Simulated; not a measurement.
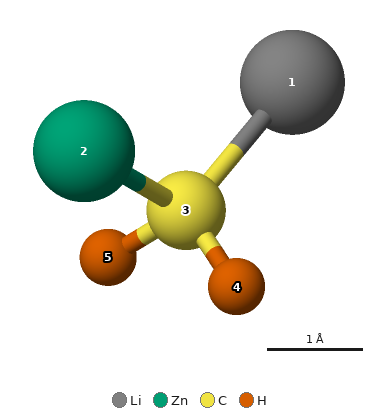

**Figure 1.** The input geometry (ball-and-stick view, seen at a tilt; atoms are numbered from 1 in the order of the input). Sticks mark near contacts. Bond lengths as drawn: C–H 1.10 Å, C–Li 2.02 Å and C–Zn 1.96 Å.

CH$_{2}$LiZn (charge +1): single-point calculation

The run: single-point calculation of CH$_{2}$LiZn, charge +1. Method and program: RKS PBE0-D4/def2-TZVPP.

The geometry comes from this level: PBE0-D4/def2-TZVP.

### Input file
```yaml
crystal:
  periodic: [false, false, false]
  atoms:
    - {symbol: Li, position_ang: [1.041899, 1.695576, -0.726354]}
    - {symbol: Zn, position_ang: [0.345845, -0.607935, 1.706004]}
    - {symbol: C, position_ang: [0.010839, 0.072368, -0.098579]}
    - {symbol: H, position_ang: [0.183128, -0.879033, -0.628891]}
    - {symbol: H, position_ang: [-1.083129, 0.169015, 0.001277]}
basis:
  gaussian: {orbitals: def2-TZVPP}
total_charge: 1
hamiltonian: {xc: pbe0, dispersion: d4}
output: {orbitals: {seedname: orbitals}}
```

Command:
```bash
dft run in.yaml --threads 2 --pin off --events-out ev --progress --plain --max-ram 4352MiB
```

### Output
```
Functional definition: PBE0
  name "PBE0"
  cite "Adamo & Barone, J. Chem. Phys. 110, 6158 (1999) doi:10.1063/1.478522"
  cite "Perdew, Burke & Ernzerhof, Phys. Rev. Lett. 77, 3865 (1996) doi:10.1103/PhysRevLett.77.3865"
  parent pbe
  parameter a = 0.25
  parameter kappa = 0.804
  parameter beta = 0.06672455060314922
  exchange = (1 - a)*pbe_x(kappa = kappa, mu = beta*pi^2/3) + a*exact_x
  correlation = pbe_c(beta = beta)
1027 factors; their error is unknown
mean field evaluation 1: about -49651.1640 eV, gradient 1.1e2 eV
mean field evaluation 2: about -49525.9791 eV, gradient 1.8e2 eV
mean field evaluation 4: about -49677.2021 eV, gradient 2.4e1 eV
mean field evaluation 8: about -49678.1026 eV, gradient 2.4e-1 eV
mean field evaluation 16: about -49678.1847 eV, gradient 8.9e-5 eV
mean field -49678.18470983 eV, -1825.6396150033 hartree, gradient 8.9e-5 eV, S^2 0.000000; 0 other end points of the search recorded, 0 dependent functions left out
reference -49678.18474449 eV, -1825.6396162771 hartree; 20, 20 occupied and 122, 122 virtual orbitals, 1027 factors
Total energy: -49678.23537112 eV, -1825.6414767714 hartree
```

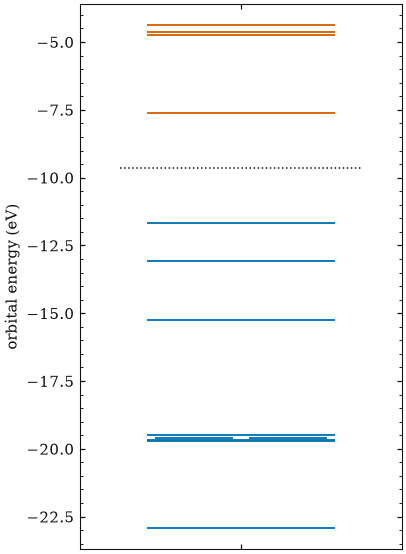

**Figure 2.** Orbital energies near the frontier; the dotted line parts filled from empty levels, and levels within 0.02 eV of each other stand side by side. Highest filled −11.68 eV, lowest empty −7.62 eV, 4.06 eV apart.

### Summary

| quantity | value |
| --- | --- |
| outcome | converged |
| total energy | −49678.2354 eV |
| mean-field energy | −49678.1847 eV |
| dispersion energy | −0.0506 eV |
| SCF solution under orbital rotations | stable |
| HOMO | −11.68 eV |
| LUMO | −7.62 eV |
| hardware | 2 threads of Arm Neoverse V2, 95 GiB of memory available, shared host |
| wall time | 1.9 s (CPU time 3.6 s) |
| peak memory | 0.27 GiB |
